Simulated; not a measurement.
## Single-point calculation, with input and output: SnO2

- system: SnO2 (P6₃/mmc, 6 atoms in the cell)
- method: DFT LDA, scalar-relativistic, plane waves, PAW, no spin polarisation

The structure derives from a Materials Project entry. Figures and captions count atoms from 1; the log counts them from 0 in places.

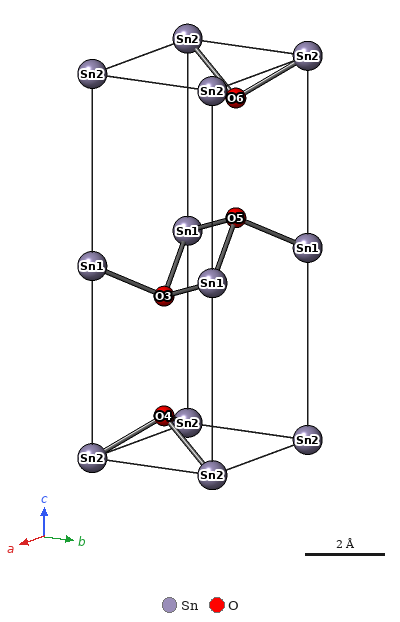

Fig. 1: The structure as given in the input (ball-and-stick view of the cell of the calculation, seen at an oblique angle; atoms are numbered from 1 in the order of the input). An atom can appear more than once, as a periodic image.

The input
```yaml
crystal:
  lattice:
    - [3.2305756168, 0.0, 0.0]
    - [-1.6152878084, 2.797760553, 0.0]
    - [0.0, 0.0, 10.790562]
  atoms:
    - { symbol: Sn, position: [0.0, 0.0, 0.5] }
    - { symbol: Sn, position: [0.0, 0.0, 0.0] }
    - { symbol: O, position: [0.66666667, 0.33333333, 0.405862] }
    - { symbol: O, position: [0.66666667, 0.33333333, 0.094138] }
    - { symbol: O, position: [0.33333333, 0.66666667, 0.594138] }
    - { symbol: O, position: [0.33333333, 0.66666667, 0.905862] }
basis:
  ecutwfc: 420
kpoints:
  mp_grid: { grid: [6, 6, 2] }
hamiltonian:
  xc: lda
scf:
  occupations: { method: gaussian, width: 0.1 }
output:
  forces: true
  stress: true
  eigenvalues: true
```

Machine: 2 threads of Arm Neoverse V2, 24 GiB of memory available, shared host.

Launch command:
```bash
dft run input.yaml --threads 2 --pin off --max-ram 5120MiB --backend cpu --events-out ev --progress --plain --runs-dir out
```

What the program printed
```
Engine: dft, aarch64-unknown-linux-gnu
Pseudopotentials: kind: paw
Pseudopotential: Sn, paw, valence charge 14, recommended cutoff 420 eV (normal), Sn.paw
Pseudopotential: O, paw, valence charge 6, recommended cutoff 420 eV (normal), O.paw
Functional definition: SPW92
  exchange = slater_x
  correlation = pw_c
Crystal: 6 atoms, lattice volume = 97.529 Å³
Basis set: ecut = 420 eV, 1933 PW (Γ)
Bands: 32, of which v1, the nominal top of the filled ones, is band 26 counted from 1 (25 counted from 0)
Symmetry: 24 space group operations
Space group: P63/mmc (ITA 194), of the structure as read, at distance tolerance 4.6e-5 Å
k-points: 14 of 72
Non-local potential: Sn, projectors of the file, l = 0: 2, l = 1: 2, l = 2: 2, l = 3: 2
Non-local potential: O, projectors of the file, l = 0: 2, l = 1: 2, l = 2: 1
PAW form: soft (Blöchl's): semilocal exchange-correlation on the pseudo side does not see the compensation charge
PAW frozen core: Sn, regenerated for the run's functional, and the local potential with it (the file was generated under x = pbe(κ = 0.804, μ = 0.2195149727645171), c = pbe(β = 0.06672455060314922))
PAW frozen core: O, regenerated for the run's functional, and the local potential with it (the file was generated under x = pbe(κ = 0.804, μ = 0.2195149727645171), c = pbe(β = 0.06672455060314922))
PAW one-centre angular grid: Sn, 590 points (default); XC on 64 Gauss nodes
PAW one-centre angular grid: O, 110 points (default); XC on 64 Gauss nodes
Initial density: superposition of atomic densities (neutral atoms: chi_scale 0, normalization atom), corrected by the library's trained network
Initial wavefunctions: pseudopotential atomic-orbital guess
Functional: x = slater, c = lda
SCF iter   1: F=—  HF=-13978.868635 eV  |F-HF|=—  |Δ(HF+E_count)|=         —  Δρ=1.59e-2  dr2=2.20e-1  ethr=1.77e-3  ⟨swp⟩=6.3  Hψ=1975  notcnv=0
preconditioner: auto → Resta (q_TF=auto, 2.457 Å⁻¹)  ε∞=3.2  [insulator: Δε(μ)=1.825 eV  Ē_g=18.218 eV  σ=0.100 eV  W_gap=1.00  n_scr=26 (ndim 8)  ℏωp=27.1 eV  f_vac=0.255  D(μ)=0.00/eV (n_scr^D=0)  ε∞_Penn≈3.2]
SCF iter   2: F=—  HF=-13978.809985 eV  |F-HF|=—  |Δ(HF+E_count)|=   5.87e-2  Δρ=4.79e-3  dr2=8.59e-3  ethr=4.23e-4  ⟨swp⟩=2.1  Hψ=752  notcnv=0  defer=27
SCF iter   3: F=—  HF=-13978.807246 eV  |F-HF|=—  |Δ(HF+E_count)|=   2.74e-3  Δρ=1.94e-3  dr2=2.20e-3  ethr=1.65e-5  ⟨swp⟩=2.0  Hψ=769  notcnv=0  defer=13
automatic band count: iteration 3 solves 31 bands in place of 32: the levels show a gap, and the empty bands left out lie too high to hold charge; the band table lists the bands solved (type scf.n_extra_bands for more)
SCF iter   4: F=—  HF=-13978.806743 eV  |F-HF|=—  |Δ(HF+E_count)|=   5.03e-4  Δρ=9.14e-4  dr2=5.38e-4  ethr=4.22e-6  ⟨swp⟩=1.0  Hψ=421  notcnv=0  defer=13
SCF iter   5: F=—  HF=-13978.806568 eV  |F-HF|=—  |Δ(HF+E_count)|=   1.75e-4  Δρ=1.92e-4  dr2=4.10e-5  ethr=1.04e-6  ⟨swp⟩=3.0  Hψ=848  notcnv=0  defer=13
SCF iter   6: F=—  HF=-13978.806565 eV  |F-HF|=—  |Δ(HF+E_count)|=   3.06e-6  Δρ=3.73e-5  dr2=8.51e-7  ethr=7.88e-8  ⟨swp⟩=3.0  Hψ=818  notcnv=0  defer=13
SCF iter   7: F=-13978.806565 eV  HF=-13978.806565 eV  |F-HF|=2.17e-8  |Δ(HF+E_count)|=   2.57e-7  Δρ=3.91e-6  dr2=2.32e-8  ethr=1.92e-10  ⟨swp⟩=10.6  Hψ=2230  notcnv=0
SCF 1 converged in 7 iterations: F = -13978.806565 eV  dr2 = 2.32e-8
  greatest PAW one-centre occupation: 0.997 electrons in one spin orbital (limit 2), on the Sn atom at site 1 (counted from 0), in its partial waves of l = 2
```

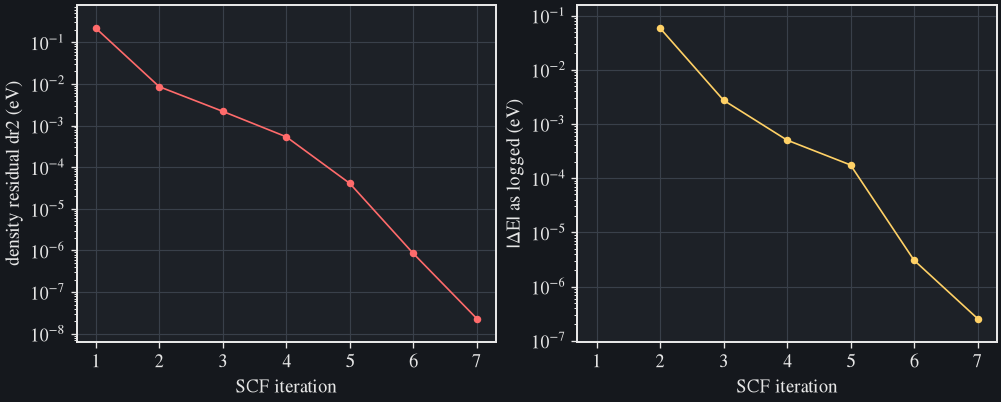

Fig. 2: Convergence of the self-consistent field: density residual dr2 and size of the energy change against the SCF iteration. The residual falls at every step.

```
SCF converged after 7 iterations
Free energy (F): -13978.806565 eV
Harris-Foulkes:  -13978.806565 eV  (|F-HF|=2.17e-8)
Internal energy: -13978.806565 eV  (E = F + TS)
E sigma→0 (E₀):  -13978.806565 eV
Fermi energy:    5.184104 eV
--- Per-component energies (eV) ---
  E_band       = -360.909204
  E_kinetic    = 1070.980917
  E_local      = -4931.828876  (includes V_loc(G=0)·N_el)
  E_nonlocal   = 148.707917
  E_hartree    = 2399.873297
  E_xc         = -1040.378397
  E_vxc        = -562.045610  (∫ρ·V_xc dr)
  E_paw        = -8596.631328  (= ΣΔE_a)
  E_vpaw       = -886.488391  (= ΣTr[D̂ρ^β])
  E_aug_tail   = 0.009834  (compensation charges beyond the density's cutoff)
  E_ewald      = -3030.777412
  E_core_change = 1.237482  (= ΣΔE_core)
  E_smearing   = -0.000000  (= −TS)
  E_closure    = -0.000000  (closes the sum)
  Σ components = -13978.806565   (vs F -13978.806565, Δ=0.00e0)
--- Forces (eV/Å), atoms counted from 1 ---
  atom   1  Sn    -0.00000000    -0.00000000     0.00000000
  atom   2  Sn     0.00000000    -0.00000000     0.00000000
  atom   3  O      0.00000000    -0.00000000     0.69488795
  atom   4  O      0.00000000    -0.00000000    -0.69488795
  atom   5  O     -0.00000000     0.00000000    -0.69488795
  atom   6  O     -0.00000000     0.00000000     0.69488795
  max |Σ_I F_I| component: 1.11e-16 eV/Å
--- Stress (GPa, compression-positive) ---
       -9.192424       0.000000       0.000000
       -0.000000      -9.192424       0.000000
        0.000000       0.000000      -4.929211
  P = ⅓ Tr σ = -7.7714 GPa (-77.714 kbar)
--- Band table (eV; the first three rows and the last of 14) ---
  k-point 0: bands = ["-15.6947", "-15.6941", "-15.5154", "-15.5154", "-15.5153", "-15.5153", "-15.3121", "-15.3121", "-15.3121", "-15.3121", "-13.5033", "-13.4750", "-11.7305", "-11.6842", "0.3658", "0.6238", "2.8586", "2.8586", "2.8814", "2.8814", "3.1598", "3.3127", "3.3127", "3.3368", "3.3368", "3.7970", "6.1658", "6.9029", "9.4356", "9.7969", "13.9871"]
  k-point 1: bands = ["-15.6944", "-15.6944", "-15.5154", "-15.5154", "-15.5154", "-15.5154", "-15.3121", "-15.3121", "-15.3121", "-15.3121", "-13.4893", "-13.4893", "-11.7073", "-11.7073", "0.4865", "0.4865", "2.8698", "2.8698", "2.8698", "2.8698", "3.3249", "3.3249", "3.3249", "3.3249", "3.4617", "3.4617", "6.5472", "6.5472", "9.6240", "9.6240", "14.0933"]
  k-point 2: bands = ["-15.7349", "-15.7338", "-15.5707", "-15.5702", "-15.4612", "-15.4612", "-15.3572", "-15.3570", "-15.3118", "-15.3117", "-13.2968", "-13.2691", "-11.3608", "-11.3175", "-0.1715", "-0.0627", "1.7016", "1.8928", "2.2873", "2.3100", "2.7303", "3.0088", "3.5132", "3.5414", "3.6038", "4.0548", "7.4224", "7.8792", "10.2139", "10.7160", "13.0098"]
  k-point 13: bands = ["-15.9060", "-15.9060", "-15.9041", "-15.9041", "-15.3391", "-15.3391", "-15.3390", "-15.3390", "-15.3037", "-15.3037", "-11.1850", "-11.1850", "-11.1585", "-11.1585", "-2.3943", "-2.3943", "0.5179", "0.5179", "0.5442", "0.5442", "1.4631", "1.4631", "3.7896", "3.7896", "4.0170", "4.0170", "10.0430", "10.0430", "13.4957", "13.4957", "14.0226"]
```

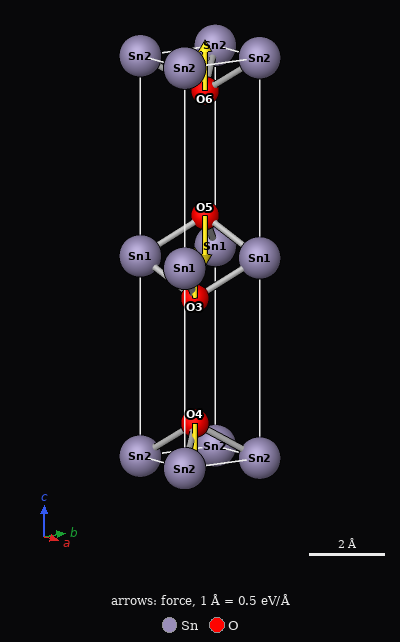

Fig. 3: Forces on the atoms as yellow arrows (ball-and-stick view of the cell of the calculation, seen slightly off an axis; atoms are numbered from 1 in the order of the input). The largest act on all 4 O atoms (0.69 eV/Å). The geometry is not a stationary point of this energy.

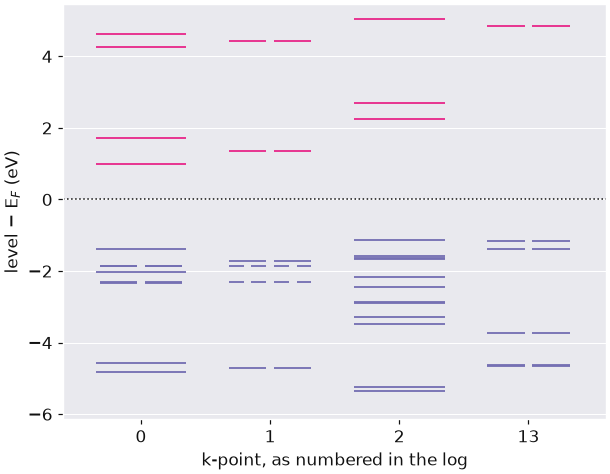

Fig. 4: Kohn–Sham levels near the Fermi level (dotted) at the few k-points that the log prints; levels within 0.02 eV of each other stand side by side. Among these points the highest filled and lowest empty levels are 2.11 eV apart; the gap on the full mesh, 1.98 eV, has an edge at a point that isn't printed.

Results in brief

```tsv
quantity	value
outcome	converged
space group (tolerance 0.01 Å)	P6₃/mmc (194)
electrons treated	52
free energy	−13978.8066 eV
Fermi energy	5.184 eV
gap on the k-point mesh	1.98 eV
pressure	−7.77 GPa
largest force (length of the vector)	0.695 eV/Å
wall time	1.1 s (CPU time 2 s)
peak memory	0.34 GiB
```

Remarks

The cell is under a tension of 7.8 GPa at this level, so it is not at its equilibrium volume.
